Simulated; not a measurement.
# SnO₂: infrared lines

Cassiterite (SnO₂, space group P4₂/mnm, No. 136), with a = 4.827 Å and c = 3.238 Å. The modes were computed with PBE by linear response (a plane-wave cutoff of 420 eV and 6 × 6 × 8 k-points), at the computed lattice constants. Each line is drawn with a width of 10 cm⁻¹, chosen for the plot; the lines are those of transverse modes, and the longitudinal ones of polar modes lie higher.

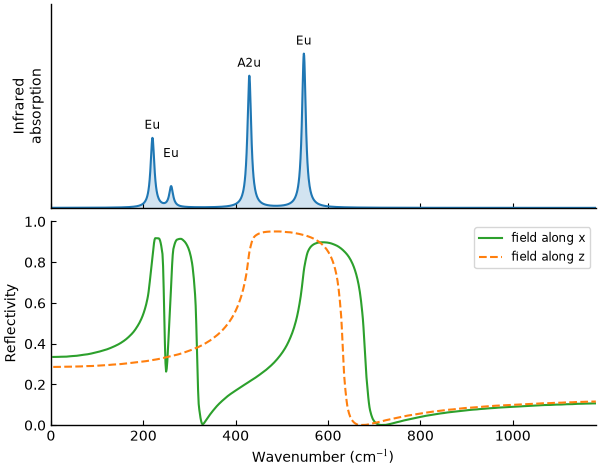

Of the 18 modes at the zone centre three are acoustic. The other 15 lie at 11 frequencies. The strongest infrared line is the Eu one at 547.7 cm⁻¹. With the field along x more than 80 % of the light is reflected from about 220 to 240 cm⁻¹, from about 265 to 305 cm⁻¹ and from about 550 to 650 cm⁻¹: reststrahlen bands. The reflectivity treats each mode as an oscillator whose damping is assumed to be 2 % of its frequency.

| frequency (cm⁻¹) | modes | symmetry | infrared (strongest = 100) |
| --- | --- | --- | --- |
| 110.1 | 1 | B1g | 0 |
| 141.0 | 1 | B1u | 0 |
| 219.9 | 2 | Eu | 45 |
| 260.3 | 2 | Eu | 13 |
| 340.4 | 1 | A2g | 0 |
| 429.6 | 1 | A2u | 86 |
| 437.1 | 2 | Eg | 0 |
| 526.2 | 1 | B1u | 0 |
| 547.7 | 2 | Eu | 100 |
| 583.3 | 1 | A1g | 0 |
| 706.1 | 1 | B2g | 0 |

The run (DFPT phonons, PBE, SnO2, 6 atoms, k-mesh 6×6×8, cutoff 420 eV) took 45 s on 8 threads of Arm Neoverse V2, shared host.
